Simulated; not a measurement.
# Charge state +1 of O_i (6-fold void) in LiLaO2 (P2_1/c)

Aim: the structure, spin and electronic states of O_i (6-fold void) in LiLaO2 (P2_1/c) with charge +1. The model is a cell of 64 host atoms with 1 O put in.

Program: an electronic-structure code. Level of theory: plane-wave PAW DFT, PBEsol; relaxation and single points of a defect supercell at fixed charge in a uniform background. Results are calculated unless marked as measured.

## (1) Starting point

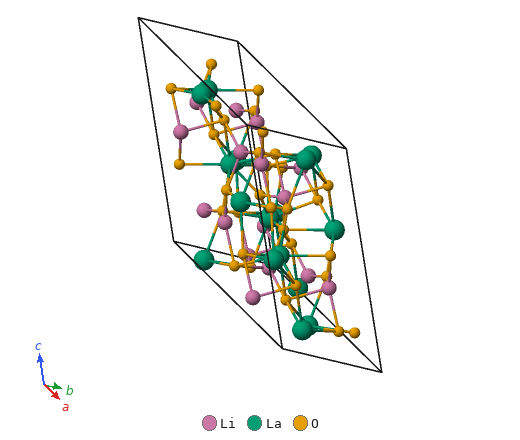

Start, viewed slightly off an axis; lithium pink, lanthanum teal, oxygen orange.

The cell holds 65 atoms: 16 Li, 16 La and 33 O. Cell: a = 10.981 Å, b = 9.563 Å, c = 10.981 Å, α = 111.2°, β = 111.8°, γ = 111.1°. It derives from LiLaO2 (space group P2_1/c). Nearest the centre at fractional (0.441, 0.634, 0.553): O65 at 0.00 Å, La17 at 2.03 Å, O61 at 2.05 Å, La30 at 2.05 Å, O52 at 2.07 Å, Li12 at 2.08 Å, O46 at 2.11 Å, Li1 at 2.44 Å. The cell carries charge +1.

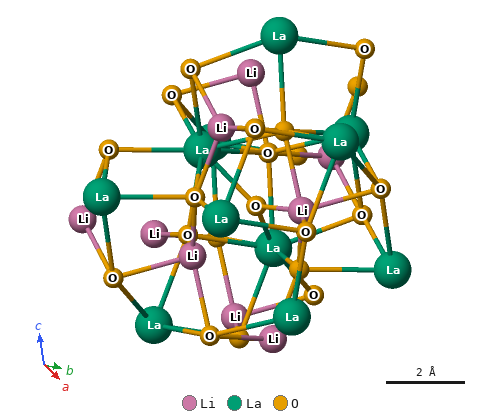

The atoms within 5 Å of the centre.

Known beforehand: the electronic dielectric constant, (4.50, 4.58, 4.51), and the static one, principal values (19.87, 20.07, 24.42), from a response run on this crystal (DFPT, PBEsol) at that run's own cell.

The cell's shortest repeat is 9.6 Å.

The run is spin-polarised, with the moment locked to 1 μB.

## (2) Relaxation, PBEsol

Each atom starts 0.05 Å or so off its site in a random direction. Forces are taken at one point at (¼, ¼, ¼). The cell holds 1 electron fewer than the neutral one, with a uniform background that keeps it neutral on the whole. The electron count is odd, so at least one spin is unpaired; this run locks the moment at 1 μB.

Contents of qp1_M1.relax/input.yaml:

```yaml
crystal:
  lattice:
    - [-7.10172383, 6.15869257, 5.67639954]
    - [4.55785073, -6.15869257, 5.72242795]
    - [7.10172383, 6.15869257, -5.67639954]
  atoms:
    - { symbol: Li, position: [0.33570452, 0.3238903, 0.34722589] }
    - { symbol: Li, position: [0.33570452, 0.8238903, 0.84722589] }
    - { symbol: Li, position: [0.83570452, 0.3238903, 0.84722589] }
    - { symbol: Li, position: [0.83570452, 0.8238903, 0.34722589] }
    - { symbol: Li, position: [0.02333559, 0.4261097, 0.26181421] }
    - { symbol: Li, position: [0.02333559, 0.9261097, 0.76181421] }
    - { symbol: Li, position: [0.52333559, 0.4261097, 0.76181421] }
    - { symbol: Li, position: [0.52333559, 0.9261097, 0.26181421] }
    - { symbol: Li, position: [0.16429548, 0.1761097, 0.65277411] }
    - { symbol: Li, position: [0.16429548, 0.6761097, 0.15277411] }
    - { symbol: Li, position: [0.66429548, 0.1761097, 0.15277411] }
    - { symbol: Li, position: [0.66429548, 0.6761097, 0.65277411] }
    - { symbol: Li, position: [0.47666441, 0.0738903, 0.73818579] }
    - { symbol: Li, position: [0.47666441, 0.5738903, 0.23818579] }
    - { symbol: Li, position: [0.97666441, 0.0738903, 0.23818579] }
    - { symbol: Li, position: [0.97666441, 0.5738903, 0.73818579] }
    - { symbol: La, position: [0.31346854, 0.49787746, 0.61403179] }
    - { symbol: La, position: [0.31346854, 0.99787746, 0.11403179] }
    - { symbol: La, position: [0.81346854, 0.49787746, 0.11403179] }
    - { symbol: La, position: [0.81346854, 0.99787746, 0.61403179] }
    - { symbol: La, position: [0.11615433, 0.25212254, 0.06559107] }
    - { symbol: La, position: [0.11615433, 0.75212254, 0.56559107] }
    - { symbol: La, position: [0.61615433, 0.25212254, 0.56559107] }
    - { symbol: La, position: [0.61615433, 0.75212254, 0.06559107] }
    - { symbol: La, position: [0.18653146, 0.00212254, 0.38596821] }
    - { symbol: La, position: [0.18653146, 0.50212254, 0.88596821] }
    - { symbol: La, position: [0.68653146, 0.00212254, 0.88596821] }
    - { symbol: La, position: [0.68653146, 0.50212254, 0.38596821] }
    - { symbol: La, position: [0.38384567, 0.24787746, 0.93440893] }
    - { symbol: La, position: [0.38384567, 0.74787746, 0.43440893] }
    - { symbol: La, position: [0.88384567, 0.24787746, 0.43440893] }
    - { symbol: La, position: [0.88384567, 0.74787746, 0.93440893] }
    - { symbol: O, position: [0.12729314, 0.05250471, 0.16469353] }
    - { symbol: O, position: [0.12729314, 0.55250471, 0.66469353] }
    - { symbol: O, position: [0.62729314, 0.05250471, 0.66469353] }
    - { symbol: O, position: [0.62729314, 0.55250471, 0.16469353] }
    - { symbol: O, position: [0.11218881, 0.19749529, 0.82478842] }
    - { symbol: O, position: [0.11218881, 0.69749529, 0.32478842] }
    - { symbol: O, position: [0.61218881, 0.19749529, 0.32478842] }
    - { symbol: O, position: [0.61218881, 0.69749529, 0.82478842] }
    - { symbol: O, position: [0.37270686, 0.44749529, 0.83530647] }
    - { symbol: O, position: [0.37270686, 0.94749529, 0.33530647] }
    - { symbol: O, position: [0.87270686, 0.44749529, 0.33530647] }
    - { symbol: O, position: [0.87270686, 0.94749529, 0.83530647] }
    - { symbol: O, position: [0.38781119, 0.30250471, 0.17521158] }
    - { symbol: O, position: [0.38781119, 0.80250471, 0.67521158] }
    - { symbol: O, position: [0.88781119, 0.30250471, 0.67521158] }
    - { symbol: O, position: [0.88781119, 0.80250471, 0.17521158] }
    - { symbol: O, position: [0.08328271, 0.18499896, 0.47130777] }
    - { symbol: O, position: [0.08328271, 0.68499896, 0.97130777] }
    - { symbol: O, position: [0.58328271, 0.18499896, 0.97130777] }
    - { symbol: O, position: [0.58328271, 0.68499896, 0.47130777] }
    - { symbol: O, position: [0.28630881, 0.06500104, 0.64828375] }
    - { symbol: O, position: [0.28630881, 0.56500104, 0.14828375] }
    - { symbol: O, position: [0.78630881, 0.06500104, 0.14828375] }
    - { symbol: O, position: [0.78630881, 0.56500104, 0.64828375] }
    - { symbol: O, position: [0.41671729, 0.31500104, 0.52869223] }
    - { symbol: O, position: [0.41671729, 0.81500104, 0.02869223] }
    - { symbol: O, position: [0.91671729, 0.31500104, 0.02869223] }
    - { symbol: O, position: [0.91671729, 0.81500104, 0.52869223] }
    - { symbol: O, position: [0.21369119, 0.43499896, 0.35171625] }
    - { symbol: O, position: [0.21369119, 0.93499896, 0.85171625] }
    - { symbol: O, position: [0.71369119, 0.43499896, 0.85171625] }
    - { symbol: O, position: [0.71369119, 0.93499896, 0.35171625] }
  supercell: [1, 1, 1]
  defects:
    - { interstitial: { symbol: O, position: [0.441262, 0.633824, 0.55312] } }
total_charge: 1
basis:
  ecutwfc: 420
  xc_grid: 2
hamiltonian:
  xc: pbesol
kpoints:
  mp_grid: { grid: [1, 1, 1], shift: [0.25, 0.25, 0.25] }
magnetization:
  spin_polarized: true
  initial_magnetization: 1
  spin_locking: { lock_magnetization: hard }
scf:
  occupations: { method: fixed }
  max_iter: 80
output:
  forces: true
  charged_corrections:
    epsilon: [4.5, 4.58, 4.51]
    static_epsilon: [[20.94, 0.0, 1.74], [0.0, 19.87, 0.0], [1.74, 0.0, 23.55]]
relax:
  f_tol: 0.02
  max_steps: 80
  random_displacement: { amplitude: 0.05, seed: 6309 }
checkpoint:
  write: "../qp1_M1.relax.run"
  compress: false
  write_wavefunctions: true
  write_every: 100000
```

Started as:

```bash
$ dft run input.yaml --threads 4 --pin off --max-ram 7536MiB --backend cpu --events-out ev --progress --plain --runs-dir out
```

Numbers of over 12 decimals in the logs are rounded to 6 here.

The program printed:

```text
[... repeated set-up lines and file paths are left out, and long positions are rounded to six places ...]
Engine: dft, aarch64-unknown-linux-gnu
Pseudopotentials: kind: paw
Pseudopotential: Li, paw, valence charge 3, recommended cutoff 420 eV (normal), Li.paw
Pseudopotential: La, paw, valence charge 11, recommended cutoff 420 eV (normal), La.paw
Pseudopotential: O, paw, valence charge 6, recommended cutoff 420 eV (normal), O.paw
Functional definition: PBEsol
  exchange = pbesol_x
  correlation = pbesol_c
Crystal: 65 atoms, lattice volume = 819.245 Å³
Basis set: ecut = 420 eV, 16015 PW (Γ), exchange–correlation on 150×128×150 points (8 copies of the dense FFT grid, shifted against one another)
Bands: 276, of which v1, the nominal top of the filled ones, is band 211 counted from 1 (210 counted from 0)
Symmetry: 1 space group operations
k-points: 1
Non-local potential: Li, projectors of the file, l = 0: 3, l = 1: 2, l = 2: 1
Non-local potential: La, projectors of the file, l = 0: 3, l = 1: 2, l = 2: 2, l = 3: 3
Non-local potential: O, projectors of the file, l = 0: 2, l = 1: 2, l = 2: 1
PAW form: soft (Blöchl's): semilocal exchange-correlation on the pseudo side does not see the compensation charge
PAW frozen core: La, regenerated for the run's functional, and the local potential with it (the file was generated under x = pbe(κ = 0.804, μ = 0.219515), c = pbe(β = 0.066725))
PAW frozen core: O, regenerated for the run's functional, and the local potential with it (the file was generated under x = pbe(κ = 0.804, μ = 0.219515), c = pbe(β = 0.066725))
PAW one-centre angular grid: Li, 110 points (default); XC on 64 Gauss nodes
PAW one-centre angular grid: La, 590 points (default); XC on 64 Gauss nodes
PAW one-centre angular grid: O, 110 points (default); XC on 64 Gauss nodes
Initial density: superposition of atomic densities (chi_scale 0.1, normalization cell, long waves kept (reshape's long-wave potential 0.21 eV rms))
Starting moments: Σ|m| = 1 μB on 65 of 65 sites
Initial wavefunctions: pseudopotential atomic-orbital guess
Functional: x = pbesol(κ = 0.804, μ = 0.123457), c = pbesol(β = 0.046)
SCF iter   1: F=—  HF=-120449.562586 eV  |F-HF|=—  |Δ(HF+E_count)|=         —  Δρ=3.89e-2 (↑3.45e-2 ↓3.89e-2)  dr2=5.84e1  dr2_m=2.95e-1  M=1.000 μB ∫|m|=1.050 μB  β_m=0.30  ethr=3.10e-3  ⟨swp⟩=4.0  Hψ=1818  notcnv=0  defer=120
preconditioner: auto → Resta (q_TF=auto, 2.442 Å⁻¹)  ε∞=6.1  [insulator: Δε(μ)=0.474 eV  Ē_g=10.886 eV  n_scr=206 (ndim 8)  ℏωp=24.5 eV  f_vac=0.000  ε∞_Penn≈6.1]
spin=Collinear: Resta preconditioning applied to the charge; magnetization (m = ρ↑ − ρ↓) channel mixes plain (no charge-response kernel on spin).
[...]
Per-site moments (μB) at R_I (Å): [(-0.00102828, 0.784720), (0.000821692, 0.778664), (0.000178221, 0.774750), [... 62 left out ...]
Free energy (F): -120438.900661 eV
Harris-Foulkes:  -120438.900662 eV  (|F-HF|=1.93e-7)
Internal energy: -120438.900661 eV  (E = F + TS)
E sigma→0 (E₀):  -120438.900661 eV
Fermi energy:    8.675428 (↑ 8.675428, ↓ 8.669121) eV
--- Per-component energies (eV) ---
  E_band       = -1244.824782
  E_kinetic    = 9242.315824
  E_local      = -16519.312458  (includes V_loc(G=0)·N_el)
  E_nonlocal   = 2634.270150
  E_hartree    = 5760.676862
  E_xc         = -4825.457573
  E_vxc        = -5711.427473  (∫ρ·V_xc dr)
  E_paw        = -90605.873134  (= ΣΔE_a)
  E_vpaw       = -2412.098112  (= ΣTr[D̂ρ^β])
  E_aug_tail   = 0.079658  (compensation charges beyond the density's cutoff)
  E_ewald      = -26129.476643
  E_core_change = 3.876652  (= ΣΔE_core)
  E_smearing   = -0.000000  (= −TS)
  E_closure    = 0.000000  (closes the sum)
  E_deformation_potential = 20.743310  (in the stress; not in F)
  Σ components = -120438.900661   (vs F -120438.900661, Δ=0.00e0)
--- Forces (eV/Å), atoms counted from 1 ---
  atom   1  Li     0.15234003     0.04532770     0.05156403
  atom   2  Li     0.20828564     0.12631094    -0.08105265
  [... 9 atoms left out ...]
  atom  12  Li     0.09050713    -0.44564736    -0.17654368
  [... 4 atoms left out ...]
  atom  17  La     0.85410159     1.62858355    -4.43224652
  [... 12 atoms left out ...]
  atom  30  La     0.63253950    -6.16055765     3.01286714
  [... 9 atoms left out ...]
  atom  40  O      0.60509346     0.84909439    -0.05274679
  [... 5 atoms left out ...]
  atom  46  O      1.45018059    -0.61424119    -0.16195009
  [... 5 atoms left out ...]
  atom  52  O     -0.92900277     0.71810431     0.54899983
  [... 4 atoms left out ...]
  atom  57  O     -0.37813160     0.25943524    -0.07658817
  [... 3 atoms left out ...]
  atom  61  O     -0.70043355    -0.71803071    -1.26285879
  [... 3 atoms left out ...]
  atom  65  O     -1.72862109     4.87736849     1.93477674
  max |Σ_I F_I| component: 4.73e-5 eV/Å
--- Charged-cell corrections in eV (Makov–Payne, q = +1.000 e, ε = [[20.940, 0.000, 1.740], [0.000, 19.870, 0.000], [1.740, 0.000, 23.550]]) ---
  F (periodic)     = -120438.900661  (uncorrected; the corrections below are reported, never added to it)
  E_corr1          = +0.103348  (monopole, q²α_M/2ε̄L, of the cell on which ε is isotropic)
  F Makov-Payne    = -120438.797313  (F + E_corr1; no measured alignment; for a localised charge, not one spread in a band: unchecked)
  no potential alignment in this run, which stands beside a crystal: run the host's input off dft write-host-input, and read the two finished runs by dft place-levels (neither reads a slab, a wire or a sheet, whose cell leaves a vacuum)
--- Band table (eV) ---
  k-point 0 ↑: bands = ["-34.1053", "-33.9773", "-33.9724", "-33.9661", [... 268 left out ...] "14.2845", "14.2988", "14.3111", "14.3151"]
  k-point 0 ↓: bands = ["-34.1000", "-33.9771", "-33.9725", "-33.9641", [... 268 left out ...] "14.2847", "14.2989", "14.3112", "14.3147"]
End of that report.
Error: did not converge after 80 iterations: dr2 = 4.65e-2 (threshold 1.00e-4), under the density mixer `msr1`, which `scf.mixing.algorithm: auto` chose by the deck's other keys (type `scf.mixing.algorithm: msr1` to keep it); [...]
[key lines of the parts left out:]
Magnetization: 1.0000 μB (211.0000 up, 210.0000 down)
```

Run time: 4.6 min. Hardware: 4 threads of Arm Neoverse V1, shared host; peak memory 2.5 GiB.

The run stopped without converging, so none of its numbers is a property of the system.

The program's message: “Error: did not converge after 80 iterations: dr2 = 4.65e-2 (threshold 1.00e-4), under the density mixer `msr1`, which `scf.mixing.algorithm: auto` chose by the deck's other keys (type `scf.mixing.algo …”

(Continued in part 2 of 3.)

[Logs are printed without paths, hosts, clocks, repeated set-up lines and the standing remarks that a program may print on its own settings, such as how far it seeks lower states.]

[Hosts, paths, dates, database ids (printed as entryN), source tags and the programs' standing remarks are cut or masked in the printed files.]

[A defect's name tells the site on which it was built; relaxed atoms can leave that site.]

[For some hosts the program warned that the k-mesh of the response run may be too coarse for force constants and the static dielectric constant; such warnings are not shown here.]
